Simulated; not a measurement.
Run report: WS₂F₂, geometry relaxation

WS₂F₂, SMILES [F][W]([F])(=[S])=[S], computed with RKS PBE0-D4/def2-TZVP.

The geometry: PBE-D4/def2-SVP start. Figures and captions count atoms from 1; the log counts them from 0 in places.

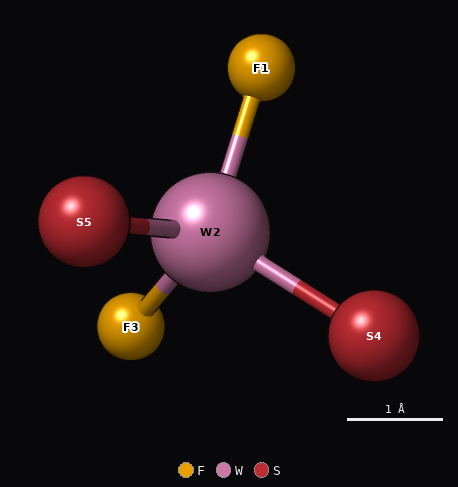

Figure 1. The starting structure (ball-and-stick view, seen at a tilt; atoms are numbered from 1 in the order of the input). Sticks mark near contacts.

Input:
```yaml
crystal:
  periodic: [false, false, false]
  atoms:
    - {symbol: F, position_ang: [-0.616735, -0.365935, 1.785176]}
    - {symbol: W, position_ang: [0.067636, -0.082869, 0.072147]}
    - {symbol: F, position_ang: [1.684560, -0.916155, -0.344247]}
    - {symbol: S, position_ang: [-1.396263, -0.733013, -1.346573]}
    - {symbol: S, position_ang: [0.310802, 2.024273, -0.207903]}
basis:
  gaussian: {orbitals: def2-TZVP}
hamiltonian: {xc: pbe0, dispersion: d4}
relax: {f_tol: 0.005, max_steps: 150}
```

Launch command:
```bash
dft run in.yaml --threads 4 --pin off --events-out ev --progress --plain --max-ram 10444MiB
```

Output:
```
Functional definition: PBE0
  name "PBE0"
  cite "Adamo & Barone, J. Chem. Phys. 110, 6158 (1999) doi:10.1063/1.478522"
  cite "Perdew, Burke & Ernzerhof, Phys. Rev. Lett. 77, 3865 (1996) doi:10.1103/PhysRevLett.77.3865"
  parent pbe
  parameter a = 0.25
  parameter kappa = 0.804
  parameter beta = 0.06672455060314922
  exchange = (1 - a)*pbe_x(kappa = kappa, mu = beta*pi^2/3) + a*exact_x
  correlation = pbe_c(beta = beta)
1254 factors; their error is unknown
mean field evaluation 1: about -28920.2469 eV, gradient 5.8e1 eV
mean field evaluation 2: about -28861.9757 eV, gradient 1.9e2 eV
mean field evaluation 4: about -28925.4408 eV, gradient 1.6e1 eV
mean field evaluation 8: about -28926.0653 eV, gradient 2.0e-1 eV
mean field evaluation 16: about -28926.1458 eV, gradient 1.5e-4 eV
mean field -28926.14576326 eV, -1063.0162499541 hartree, gradient 2.5e-5 eV, S^2 0.000000; 0 other end points of the search recorded, 0 dependent functions left out
the calculation of the forces begins
reference -28926.14578976 eV, -1063.0162509280 hartree; 32, 32 occupied and 144, 144 virtual orbitals, 1254 factors
relax step   1: F+E_penalty+E_count = -28926.30384815 eV  Δ(F+E_penalty+E_count) = +0.000e0 eV  max|allowed force component| = 1.003e0 eV/Å  Δτ_max = 0.0000 Å  (31 SCF iters, accepted)
these checks for a lower state are left out or cut short: starts, cluster_reference, orbital_swaps, neighbouring_geometries, increment
1254 factors; their error is unknown
mean field -28926.17903081 eV, -1063.0174725138 hartree, gradient 2.1e-5 eV, S^2 0.000000; 0 other end points of the search recorded, 0 dependent functions left out
the calculation of the forces begins
reference -28926.17905724 eV, -1063.0174734851 hartree; 32, 32 occupied and 144, 144 virtual orbitals, 1254 factors
relax step   2: F+E_penalty+E_count = -28926.33895305 eV  Δ(F+E_penalty+E_count) = -3.510e-2 eV  max|allowed force component| = 8.638e-1 eV/Å  Δτ_max = 0.0461 Å  (39 SCF iters, accepted)
these checks for a lower state are left out or cut short: starts, cluster_reference, orbital_swaps, neighbouring_geometries, increment
1254 factors; their error is unknown
mean field evaluation 32: about -28926.2015 eV, gradient 9.9e-4 eV
mean field -28926.20147954 eV, -1063.0182974894 hartree, gradient 1.3e-5 eV, S^2 0.000000; 0 other end points of the search recorded, 0 dependent functions left out
the calculation of the forces begins
reference -28926.20150605 eV, -1063.0182984636 hartree; 32, 32 occupied and 144, 144 virtual orbitals, 1254 factors
relax step   3: F+E_penalty+E_count = -28926.36073595 eV  Δ(F+E_penalty+E_count) = -2.178e-2 eV  max|allowed force component| = 5.984e-2 eV/Å  Δτ_max = 0.0222 Å  (35 SCF iters, accepted)
these checks for a lower state are left out or cut short: starts, cluster_reference, orbital_swaps, neighbouring_geometries, increment
1254 factors; their error is unknown
mean field -28926.20197077 eV, -1063.0183155417 hartree, gradient 2.1e-5 eV, S^2 0.000000; 0 other end points of the search recorded, 0 dependent functions left out
the calculation of the forces begins
reference -28926.20199728 eV, -1063.0183165161 hartree; 32, 32 occupied and 144, 144 virtual orbitals, 1254 factors
relax step   4: F+E_penalty+E_count = -28926.36116871 eV  Δ(F+E_penalty+E_count) = -4.328e-4 eV  max|allowed force component| = 1.714e-2 eV/Å  Δτ_max = 0.0054 Å  (35 SCF iters, accepted)
these checks for a lower state are left out or cut short: starts, cluster_reference, orbital_swaps, neighbouring_geometries, increment
1254 factors; their error is unknown
mean field -28926.20199164 eV, -1063.0183163087 hartree, gradient 2.0e-5 eV, S^2 0.000000; 0 other end points of the search recorded, 0 dependent functions left out
the calculation of the forces begins
reference -28926.20201815 eV, -1063.0183172832 hartree; 32, 32 occupied and 144, 144 virtual orbitals, 1254 factors
relax step   5: F+E_penalty+E_count = -28926.36119306 eV  Δ(F+E_penalty+E_count) = -2.435e-5 eV  max|allowed force component| = 1.488e-3 eV/Å  Δτ_max = 0.0022 Å  (36 SCF iters, accepted)
1254 factors; their error is unknown
mean field evaluation 64: about -28926.2020 eV, gradient 2.1e-4 eV
```

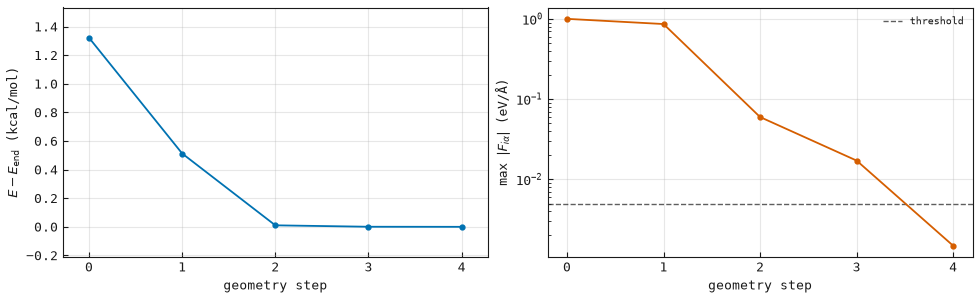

Figure 2. Progress of the relaxation, step by step (the first geometry is step 0 here and step 1 in the log).

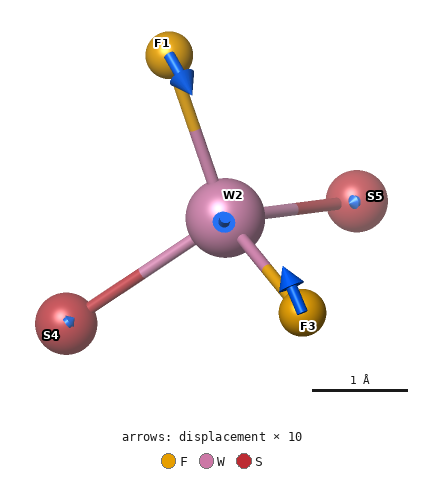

Figure 3. The starting structure with the displacements as blue arrows, magnified 10 times (ball-and-stick view, seen at an oblique angle). The two geometries are laid on each other by the best rigid fit. The largest moves after the best rigid fit, 0.054 Å, are those of F1 and F3. By element the largest moves are F 0.054 Å, W 0.029 Å, S 0.012 Å. Distances before and after: W2–S4 2.140 → 2.111 Å, F1–W2 1.866 → 1.842 Å. Among the angles that change: F1–W2–F3 117.1° → 113.3°. After 4 geometry steps the energy has fallen by 1.32 kcal/mol. Largest force component: 1 eV/Å at the start, 0.0015 eV/Å at the end. (Atoms are counted from 1 in the order of the input.)

```
mean field -28926.20199164 eV, -1063.0183163087 hartree, gradient 2.1e-5 eV, S^2 0.000000; 1 other end points of the search recorded, 0 dependent functions left out
the calculation of the forces begins
reference -28926.20201815 eV, -1063.0183172832 hartree; 32, 32 occupied and 144, 144 virtual orbitals, 1254 factors
Total energy: -28926.36121958 eV, -1063.0241678278 hartree
Atom 0 at    -0.573774    -0.380919     1.755249 Å, force    -0.000367    -0.000025     0.001482 eV/Å
Atom 1 at     0.053658    -0.066770     0.052383 Å, force    -0.001112    -0.000295    -0.001159 eV/Å
Atom 2 at     1.651575    -0.911510    -0.301441 Å, force     0.001488    -0.000348    -0.000145 eV/Å
Atom 3 at    -1.390116    -0.727415    -1.339409 Å, force    -0.000489    -0.000324    -0.000360 eV/Å
Atom 4 at     0.308657     2.012915    -0.208181 Å, force     0.000480     0.000991     0.000182 eV/Å
Dipole moment:     0.049156    -0.058633     0.068315 e Å
```

Trajectory as extended XYZ (Å, eV, eV/Å), 5 frames, from step=1 to step=5:
```
5
Properties=species:S:1:pos:R:3:forces:R:3 step=1 energy=-28926.30385
F    -0.6167   -0.3659    1.7852    0.3766   0.0540  -0.6975
W     0.0676   -0.0829    0.0721   -0.3330   0.3773  -0.4594
F     1.6846   -0.9162   -0.3442   -0.6707   0.3093   0.2818
S    -1.3963   -0.7330   -1.3466    0.7028   0.2620   0.7014
S     0.3108    2.0243   -0.2079   -0.0757  -1.0026   0.1738
5
Properties=species:S:1:pos:R:3:forces:R:3 step=2 energy=-28926.33895
F    -0.5872   -0.3710    1.7501    0.0182  -0.0112   0.0002
W     0.0498   -0.0631    0.0471    0.5432  -0.6266   0.7530
F     1.6509   -0.9028   -0.3165   -0.0062  -0.0126   0.0167
S    -1.3769   -0.7297   -1.3229   -0.6101  -0.2135  -0.6105
S     0.3134    1.9930   -0.1991    0.0549   0.8638  -0.1594
5
Properties=species:S:1:pos:R:3:forces:R:3 step=3 energy=-28926.36074
F    -0.5785   -0.3795    1.7590    0.0330   0.0045  -0.0598
W     0.0558   -0.0693    0.0554    0.0037  -0.0083   0.0070
F     1.6557   -0.9124   -0.3060   -0.0572   0.0268   0.0247
S    -1.3884   -0.7226   -1.3389    0.0021  -0.0241   0.0091
S     0.3054    2.0100   -0.2108    0.0185   0.0011   0.0190
5
Properties=species:S:1:pos:R:3:forces:R:3 step=4 energy=-28926.36117
F    -0.5756   -0.3800    1.7559    0.0105   0.0003  -0.0171
W     0.0539   -0.0673    0.0528    0.0065  -0.0065   0.0088
F     1.6526   -0.9112   -0.3033   -0.0170   0.0067   0.0082
S    -1.3899   -0.7277   -1.3390    0.0008   0.0009   0.0005
S     0.3090    2.0124   -0.2077   -0.0008  -0.0015  -0.0004
5
Properties=species:S:1:pos:R:3:forces:R:3 step=5 energy=-28926.36119
F    -0.5738   -0.3809    1.7552   -0.0004   0.0000   0.0015
W     0.0537   -0.0668    0.0524   -0.0011  -0.0003  -0.0012
F     1.6516   -0.9115   -0.3014    0.0015  -0.0003  -0.0001
S    -1.3901   -0.7274   -1.3394   -0.0005  -0.0003  -0.0004
S     0.3087    2.0129   -0.2082    0.0005   0.0010   0.0002
```

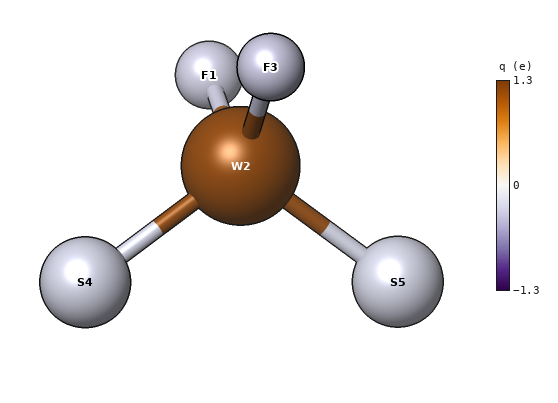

Figure 4. Mulliken charges, as the colour of each atom (ball-and-stick view, seen at a tilt; atoms are numbered from 1 in the order of the input). By element: F −0.34, W +1.22 and S −0.27 e.

Results in brief:

```tsv
quantity	value
outcome	converged
total energy	−28926.3612 eV
mean-field energy	−28926.2020 eV
dispersion energy	−0.1592 eV
SCF solution under orbital rotations	stable
largest force (length of the vector) at the end	0.002 eV/Å
dipole moment	0.49 D
hardware	4 threads of Arm Neoverse V1, 23 GiB of memory available, shared host
wall time	18 s (CPU time 68 s)
peak memory	0.49 GiB
```
